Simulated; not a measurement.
**Run report: C$_{2}$H$_{3}$AlClFO, molecular dynamics**

- system: C$_{2}$H$_{3}$AlClFO
- method: RKS BLYP/def2-SVP

The geometry comes from this level: PBE0-D4/def2-TZVP. Figures and captions count atoms from 1; the log counts them from 0 in places.

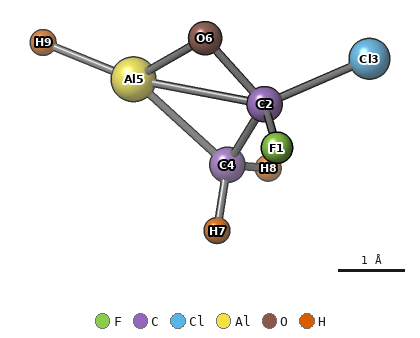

*The structure as given in the input (ball-and-stick view, seen at a tilt; atoms are numbered from 1 in the order of the input). Sticks mark near contacts.*

### Results in brief

- outcome: finished
- mean temperature over the second half: 344 K
- trajectory: 20 steps, 20 fs
- ensemble: nve
- temperature in the input: 700 K
- time step: 1 fs
- potential energy (last step): −25993.5492 eV
- SCF solution under orbital rotations (last step): stable
- largest force (length of the vector) (last step): 1.687 eV/Å
- dipole moment (last step): 3.81 D
- hardware: 4 threads of Intel Xeon, 15 GiB of memory available, shared host
- wall time: 15 s (CPU time 54 s)
- peak memory: 0.48 GiB

### Remarks

So short a trajectory is not equilibrated.

### Input file
```yaml
crystal:
  periodic: [false, false, false]
  atoms:
    - {symbol: F, position_ang: [1.101112, -1.142811, 1.249265]}
    - {symbol: C, position_ang: [0.821115, -0.248915, 0.265223]}
    - {symbol: Cl, position_ang: [2.257366, -0.236597, -0.830274]}
    - {symbol: C, position_ang: [-0.480955, -0.613040, -0.475206]}
    - {symbol: Al, position_ang: [-0.978057, 1.140403, 0.202830]}
    - {symbol: O, position_ang: [0.644213, 0.994571, 0.819936]}
    - {symbol: H, position_ang: [-0.933794, -1.507522, -0.048749]}
    - {symbol: H, position_ang: [-0.342011, -0.755996, -1.543885]}
    - {symbol: H, position_ang: [-2.000390, 2.323607, 0.343860]}
basis:
  gaussian: {orbitals: def2-SVP}
hamiltonian: {xc: {name: BLYP}}
md: {timestep: 1 fs, n_steps: 20, ensemble: nve, temperature: 700, initial_velocities: maxwell_boltzmann, seed: 432}
```

Command:
```bash
dft run in.yaml --threads 4 --pin off --events-out ev --progress --plain --max-ram 10444MiB
```

### What the program printed
```
Functional definition: BLYP
  name "BLYP"
  cite "Becke, Phys. Rev. A 38, 3098 (1988) doi:10.1103/PhysRevA.38.3098"
  cite "Lee, Yang & Parr, Phys. Rev. B 37, 785 (1988) doi:10.1103/PhysRevB.37.785"
  parameter beta = 0.0042
  parameter a = 0.04918
  parameter b = 0.132
  parameter c = 0.2533
  parameter d = 0.349
  exchange = b88_x(beta = beta)
  correlation = lyp_c(a = a, b = b, c = c, d = d)
1169 factors; their error is unknown
mean field evaluation 1: about -25981.6691 eV, gradient 7.5e1 eV
mean field evaluation 2: about -25914.2635 eV, gradient 1.7e2 eV
mean field evaluation 4: about -25993.3710 eV, gradient 1.6e1 eV
mean field evaluation 8: about -25993.9409 eV, gradient 1.3e-1 eV
mean field evaluation 16: about -25993.8717 eV, gradient 1.6e-3 eV
mean field -25993.87165320 eV, -955.2571639762 hartree, gradient 2.9e-5 eV, S^2 0.000000; 0 other end points of the search recorded, 0 dependent functions left out
the calculation of the forces begins
reference -25993.87198053 eV, -955.2571760053 hartree; 31, 31 occupied and 76, 76 virtual orbitals, 1169 factors
md step     0: t =     0.00 fs  T =   700.0 K  F+E_penalty+E_count = -25993.87165320 eV  E_kin = 0.633374 eV  conserved = -25993.23827921 eV  (30 SCF iters)
these checks for a lower state are left out or cut short: starts, cluster_reference, orbital_swaps, neighbouring_geometries, increment
1169 factors; their error is unknown
mean field -25993.85916144 eV, -955.2567049124 hartree, gradient 1.4e-5 eV, S^2 0.000000; 0 other end points of the search recorded, 0 dependent functions left out
[... from here on the field's lines of each further geometry are left out, up to the last ...]
md step     1: t =     1.00 fs  T =   685.5 K  F+E_penalty+E_count = -25993.85916144 eV  E_kin = 0.620263 eV  conserved = -25993.23889813 eV  (31 SCF iters)
md step     2: t =     2.00 fs  T =   640.0 K  F+E_penalty+E_count = -25993.81766776 eV  E_kin = 0.579054 eV  conserved = -25993.23861405 eV  (31 SCF iters)
md step     3: t =     3.00 fs  T =   569.2 K  F+E_penalty+E_count = -25993.75250027 eV  E_kin = 0.514992 eV  conserved = -25993.23750863 eV  (31 SCF iters)
md step     4: t =     4.00 fs  T =   491.6 K  F+E_penalty+E_count = -25993.68120270 eV  E_kin = 0.444808 eV  conserved = -25993.23639425 eV  (30 SCF iters)
md step     5: t =     5.00 fs  T =   425.8 K  F+E_penalty+E_count = -25993.62125805 eV  E_kin = 0.385254 eV  conserved = -25993.23600372 eV  (31 SCF iters)
md step     6: t =     6.00 fs  T =   378.5 K  F+E_penalty+E_count = -25993.57890416 eV  E_kin = 0.342480 eV  conserved = -25993.23642400 eV  (30 SCF iters)
md step     7: t =     7.00 fs  T =   343.9 K  F+E_penalty+E_count = -25993.54812299 eV  E_kin = 0.311154 eV  conserved = -25993.23696868 eV  (30 SCF iters)
md step     8: t =     8.00 fs  T =   314.6 K  F+E_penalty+E_count = -25993.52139987 eV  E_kin = 0.284665 eV  conserved = -25993.23673477 eV  (31 SCF iters)
md step     9: t =     9.00 fs  T =   294.9 K  F+E_penalty+E_count = -25993.50267132 eV  E_kin = 0.266810 eV  conserved = -25993.23586105 eV  (30 SCF iters)
md step    10: t =    10.00 fs  T =   297.0 K  F+E_penalty+E_count = -25993.50441672 eV  E_kin = 0.268691 eV  conserved = -25993.23572597 eV  (31 SCF iters)
md step    11: t =    11.00 fs  T =   321.7 K  F+E_penalty+E_count = -25993.52796534 eV  E_kin = 0.291040 eV  conserved = -25993.23692505 eV  (31 SCF iters)
md step    12: t =    12.00 fs  T =   350.5 K  F+E_penalty+E_count = -25993.55534584 eV  E_kin = 0.317102 eV  conserved = -25993.23824400 eV  (32 SCF iters)
md step    13: t =    13.00 fs  T =   362.8 K  F+E_penalty+E_count = -25993.56667992 eV  E_kin = 0.328284 eV  conserved = -25993.23839640 eV  (32 SCF iters)
md step    14: t =    14.00 fs  T =   355.6 K  F+E_penalty+E_count = -25993.55927581 eV  E_kin = 0.321783 eV  conserved = -25993.23749249 eV  (32 SCF iters)
md step    15: t =    15.00 fs  T =   342.7 K  F+E_penalty+E_count = -25993.54666267 eV  E_kin = 0.310123 eV  conserved = -25993.23654005 eV  (32 SCF iters)
md step    16: t =    16.00 fs  T =   339.4 K  F+E_penalty+E_count = -25993.54347560 eV  E_kin = 0.307115 eV  conserved = -25993.23636050 eV  (32 SCF iters)
md step    17: t =    17.00 fs  T =   348.7 K  F+E_penalty+E_count = -25993.55252255 eV  E_kin = 0.315479 eV  conserved = -25993.23704393 eV  (32 SCF iters)
md step    18: t =    18.00 fs  T =   359.7 K  F+E_penalty+E_count = -25993.56334004 eV  E_kin = 0.325430 eV  conserved = -25993.23791014 eV  (32 SCF iters)
md step    19: t =    19.00 fs  T =   358.9 K  F+E_penalty+E_count = -25993.56275728 eV  E_kin = 0.324736 eV  conserved = -25993.23802164 eV  (31 SCF iters)
the calculation of the forces begins
reference -25993.54918469 eV, -955.2453134770 hartree; 31, 31 occupied and 76, 76 virtual orbitals, 1169 factors
1169 factors; their error is unknown
mean field evaluation 192: about -25993.6170 eV, gradient 2.1e-1 eV
mean field -25993.54885287 eV, -955.2453012828 hartree, gradient 2.5e-5 eV, S^2 0.000000; 1 other end points of the search recorded, 0 dependent functions left out
the calculation of the forces begins
reference -25993.54918469 eV, -955.2453134769 hartree; 31, 31 occupied and 76, 76 virtual orbitals, 1169 factors
md step    20: t =    20.00 fs  T =   344.4 K  F+E_penalty+E_count = -25993.54885287 eV  E_kin = 0.311633 eV  conserved = -25993.23722007 eV  (31 SCF iters)
```

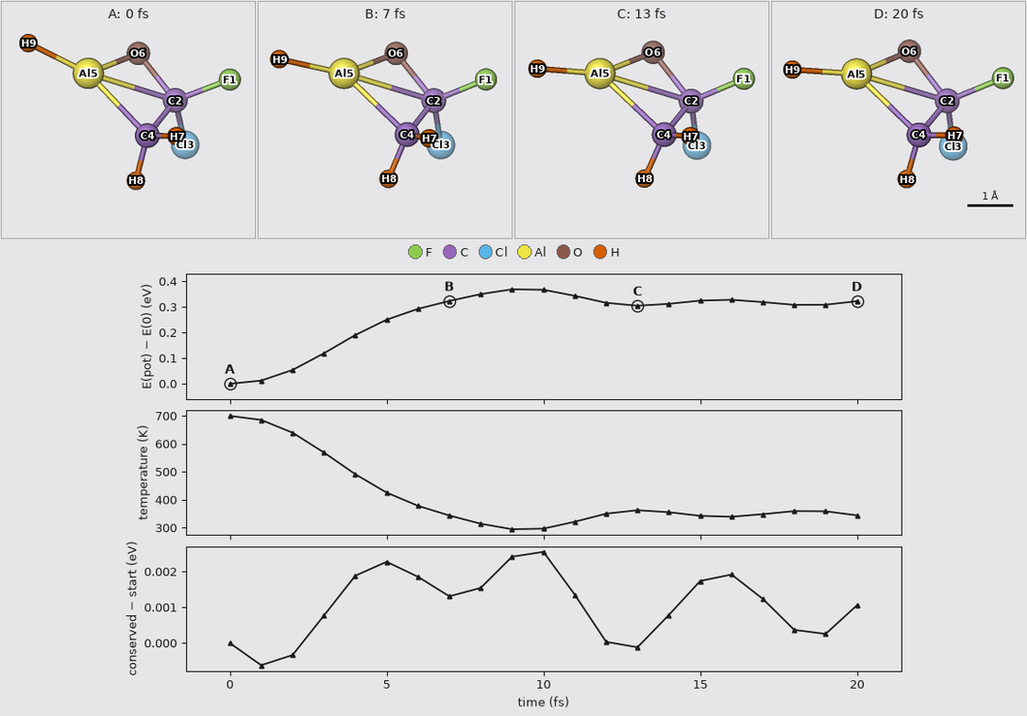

*Frames of the molecular dynamics (ball-and-stick, seen at a tilt) above the curves, on which the letters mark them.*

The trajectory kept here has 21 frames over 20 fs. The temperature starts at 700 K, ranges from 295 to 700 K and averages 344 K over the second half. The potential energy ends 0.323 eV above its first value. The conserved quantity stays within 0.0032 eV. After an unweighted best fit of the last frame on the first, the root-mean-square displacement is 0.18 Å, and H9 has moved furthest (0.33 Å).

```
Total energy: -25993.54918469 eV, -955.2453134769 hartree
Atom 0 at     1.039045    -1.229071     1.328455 Å, force     0.314732     0.912088    -1.043511 eV/Å
Atom 1 at     0.812722    -0.301360     0.282674 Å, force     0.361482     0.823940     1.055664 eV/Å
Atom 2 at     2.283793    -0.192593    -0.891416 Å, force    -0.214438    -0.438869     0.448364 eV/Å
Atom 3 at    -0.511852    -0.650832    -0.429640 Å, force     0.725086     0.576952     0.926163 eV/Å
Atom 4 at    -0.987313     1.176132     0.186707 Å, force     0.656227    -0.907163    -0.022907 eV/Å
Atom 5 at     0.710010     1.026765     0.866929 Å, force    -1.257827    -0.850900    -0.735530 eV/Å
Atom 6 at    -0.800536    -1.600246     0.027153 Å, force    -0.653694    -0.325418    -0.104953 eV/Å
Atom 7 at    -0.348384    -0.744483    -1.494204 Å, force    -0.075190    -0.241915    -0.839806 eV/Å
Atom 8 at    -2.215298     2.090946    -0.189192 Å, force     0.143623     0.451284     0.316516 eV/Å
Dipole moment:    -0.734456     0.278049    -0.118715 e Å
```

### Trajectory as extended XYZ (Å, eV, eV/Å), 11 of the 21 frames kept, from step=0 to step=20
```
9
Properties=species:S:1:pos:R:3:forces:R:3 step=0 time_fs=0.0 energy=-25993.87165 temperature=700.0
F     1.1011   -1.1428    1.2493    0.1179  -0.6256   0.7209
C     0.8211   -0.2489    0.2652    0.0101  -0.3143  -0.1371
Cl    2.2574   -0.2366   -0.8303    0.8029   0.0322  -0.6590
C    -0.4810   -0.6130   -0.4752   -0.2774   0.0995  -0.0923
Al   -0.9781    1.1404    0.2028   -0.8609   0.3767  -0.1589
O     0.6442    0.9946    0.8199    0.5016   0.8942   0.6728
H    -0.9338   -1.5075   -0.0487   -0.2481  -0.4862   0.2031
H    -0.3420   -0.7560   -1.5439    0.0344  -0.1037  -0.5748
H    -2.0004    2.3236    0.3439   -0.0805   0.1271   0.0253
9
Properties=species:S:1:pos:R:3:forces:R:3 step=2 time_fs=2.0 energy=-25993.81767 temperature=640.0
F     1.0872   -1.1427    1.2469    0.4718  -0.9686   1.1452
C     0.8338   -0.2562    0.2704   -0.4242  -0.2910  -0.4085
Cl    2.2561   -0.2315   -0.8344    0.9073  -0.0072  -0.6454
C    -0.4639   -0.6219   -0.4542   -1.0520  -0.1508  -1.3472
Al   -0.9770    1.1466    0.2027   -0.8422   0.2229  -0.2236
O     0.6519    0.9865    0.8213    0.4075   1.2489   0.7269
H    -1.0003   -1.5101   -0.0733    0.2387  -0.1132   0.1928
H    -0.3836   -0.7371   -1.5661    0.1213   0.0280   0.4635
H    -2.0894    2.2805    0.2476    0.1719   0.0309   0.0964
9
Properties=species:S:1:pos:R:3:forces:R:3 step=4 time_fs=4.0 energy=-25993.68120 temperature=491.6
F     1.0743   -1.1446    1.2469    0.7764  -1.2394   1.4765
C     0.8450   -0.2645    0.2742   -0.7999  -0.1332  -0.5778
Cl    2.2558   -0.2264   -0.8391    0.9677  -0.0551  -0.6072
C    -0.4503   -0.6313   -0.4374   -1.9250  -0.3866  -1.9220
Al   -0.9772    1.1531    0.2023   -0.8130   0.0689  -0.2825
O     0.6606    0.9815    0.8245    0.2713   1.4286   0.6821
H    -1.0575   -1.5168   -0.0905    0.7873   0.3491   0.1377
H    -0.4204   -0.7174   -1.5722    0.2804   0.0499   0.9111
H    -2.1717    2.2386    0.1551    0.4549  -0.0823   0.1820
9
Properties=species:S:1:pos:R:3:forces:R:3 step=6 time_fs=6.0 energy=-25993.57890 temperature=378.5
F     1.0630   -1.1490    1.2498    0.9917  -1.3609   1.6227
C     0.8538   -0.2731    0.2762   -1.1363   0.0804  -0.6093
Cl    2.2565   -0.2213   -0.8446    0.9707  -0.1092  -0.5419
C    -0.4427   -0.6418   -0.4266   -2.2260  -0.0409  -1.5940
Al   -0.9785    1.1597    0.2015   -0.6792  -0.1626  -0.3229
O     0.6699    0.9799    0.8292    0.0905   1.4189   0.5375
H    -1.0856   -1.5115   -0.1020    0.9236   0.2987   0.2485
H    -0.4465   -0.6961   -1.5459    0.4117  -0.0118   0.3852
H    -2.2369    2.1937    0.0696    0.6533  -0.1126   0.2742
9
Properties=species:S:1:pos:R:3:forces:R:3 step=8 time_fs=8.0 energy=-25993.52140 temperature=314.6
F     1.0536   -1.1561    1.2560    1.0976  -1.2873   1.5303
C     0.8589   -0.2815    0.2763   -1.3855   0.2664  -0.4782
Cl    2.2583   -0.2164   -0.8506    0.9103  -0.1660  -0.4459
C    -0.4422   -0.6523   -0.4207   -1.7655   0.8213  -0.6831
Al   -0.9807    1.1660    0.2002   -0.4101  -0.4666  -0.3241
O     0.6794    0.9817    0.8353   -0.1304   1.2451   0.3149
H    -1.0797   -1.4962   -0.1037    0.5459  -0.2934   0.4826
H    -0.4571   -0.6752   -1.5064    0.4354  -0.0887  -0.7435
H    -2.2774    2.1448   -0.0054    0.7024  -0.0308   0.3470
9
Properties=species:S:1:pos:R:3:forces:R:3 step=10 time_fs=10.0 energy=-25993.50442 temperature=297.0
F     1.0465   -1.1658    1.2653    1.0954  -1.0295   1.2107
C     0.8595   -0.2891    0.2749   -1.4370   0.4030  -0.1831
Cl    2.2611   -0.2116   -0.8571    0.7904  -0.2229  -0.3183
C    -0.4472   -0.6601   -0.4172   -1.0673   1.5924  -0.3729
Al   -0.9836    1.1717    0.1984   -0.0242  -0.8051  -0.2745
O     0.6886    0.9864    0.8421   -0.3747   0.9546   0.0525
H    -1.0532   -1.4921   -0.0871    0.0776  -0.8712   0.5961
H    -0.4513   -0.6577   -1.4934    0.3549  -0.1710  -1.0874
H    -2.2914    2.0949   -0.0673    0.5849   0.1497   0.3768
9
Properties=species:S:1:pos:R:3:forces:R:3 step=12 time_fs=12.0 energy=-25993.55535 temperature=350.5
F     1.0416   -1.1776    1.2771    1.0048  -0.6442   0.7343
C     0.8556   -0.2953    0.2729   -1.2415   0.5090   0.2157
Cl    2.2647   -0.2071   -0.8640    0.6233  -0.2778  -0.1660
C    -0.4558   -0.6631   -0.4151   -0.8586   1.4276  -0.9042
Al   -0.9864    1.1763    0.1963    0.4319  -1.1324  -0.1761
O     0.6969    0.9935    0.8490   -0.6223   0.5957  -0.2086
H    -1.0221   -1.5190   -0.0490    0.1525  -0.5645   0.2539
H    -0.4322   -0.6469   -1.5184    0.1851  -0.3066  -0.1020
H    -2.2833    2.0509   -0.1149    0.3249   0.3932   0.3529
9
Properties=species:S:1:pos:R:3:forces:R:3 step=14 time_fs=14.0 energy=-25993.55928 temperature=355.6
F     1.0387   -1.1907    1.2903    0.8562  -0.2045   0.1987
C     0.8478   -0.3000    0.2717   -0.8783   0.5945   0.6074
Cl    2.2690   -0.2029   -0.8710    0.4223  -0.3289  -0.0018
C    -0.4672   -0.6616   -0.4158   -0.8387   0.5918  -1.0552
Al   -0.9887    1.1792    0.1939    0.8581  -1.3810  -0.0527
O     0.7037    1.0020    0.8554   -0.8571   0.2062  -0.4372
H    -0.9847   -1.5661   -0.0018    0.4468   0.3080  -0.3507
H    -0.4060   -0.6477   -1.5478   -0.0246  -0.4192   0.7996
H    -2.2630    2.0220   -0.1490    0.0153   0.6331   0.2917
9
Properties=species:S:1:pos:R:3:forces:R:3 step=16 time_fs=16.0 energy=-25993.54348 temperature=339.4
F     1.0376   -1.2042    1.3039    0.6786   0.2242  -0.3073
C     0.8371   -0.3027    0.2723   -0.4610   0.6735   0.9006
Cl    2.2738   -0.1990   -0.8780    0.2023  -0.3742   0.1609
C    -0.4812   -0.6582   -0.4198   -0.4862  -0.0055  -0.5221
Al   -0.9897    1.1801    0.1915    1.0908  -1.4553   0.0428
O     0.7085    1.0110    0.8608   -1.0564  -0.1812  -0.6107
H    -0.9312   -1.6024    0.0327    0.3762   0.7882  -0.7124
H    -0.3806   -0.6644   -1.5487   -0.1695  -0.4334   0.8057
H    -2.2417    2.0171   -0.1720   -0.1747   0.7639   0.2425
9
Properties=species:S:1:pos:R:3:forces:R:3 step=18 time_fs=18.0 energy=-25993.56334 temperature=359.7
F     1.0378   -1.2172    1.3169    0.4924   0.6008  -0.7288
C     0.8250   -0.3032    0.2758   -0.0429   0.7598   1.0515
Cl    2.2788   -0.1956   -0.8849   -0.0175  -0.4120   0.3126
C    -0.4967   -0.6546   -0.4253    0.1210   0.0317   0.4008
Al   -0.9892    1.1791    0.1890    1.0065  -1.2873   0.0527
O     0.7107    1.0195    0.8647   -1.1960  -0.5408  -0.7128
H    -0.8642   -1.6105    0.0410   -0.0792   0.5165  -0.6054
H    -0.3614   -0.6975   -1.5210   -0.1699  -0.3663  -0.0243
H    -2.2266    2.0409   -0.1855   -0.1146   0.6977   0.2536
9
Properties=species:S:1:pos:R:3:forces:R:3 step=20 time_fs=20.0 energy=-25993.54885 temperature=344.4
F     1.0390   -1.2291    1.3285    0.3147   0.9121  -1.0435
C     0.8127   -0.3014    0.2827    0.3615   0.8239   1.0557
Cl    2.2838   -0.1926   -0.8914   -0.2144  -0.4389   0.4484
C    -0.5119   -0.6508   -0.4296    0.7251   0.5770   0.9262
Al   -0.9873    1.1761    0.1867    0.6562  -0.9072  -0.0229
O     0.7100    1.0268    0.8669   -1.2578  -0.8509  -0.7355
H    -0.8005   -1.6002    0.0272   -0.6537  -0.3254  -0.1050
H    -0.3484   -0.7445   -1.4942   -0.0752  -0.2419  -0.8398
H    -2.2153    2.0909   -0.1892    0.1436   0.4513   0.3165
```
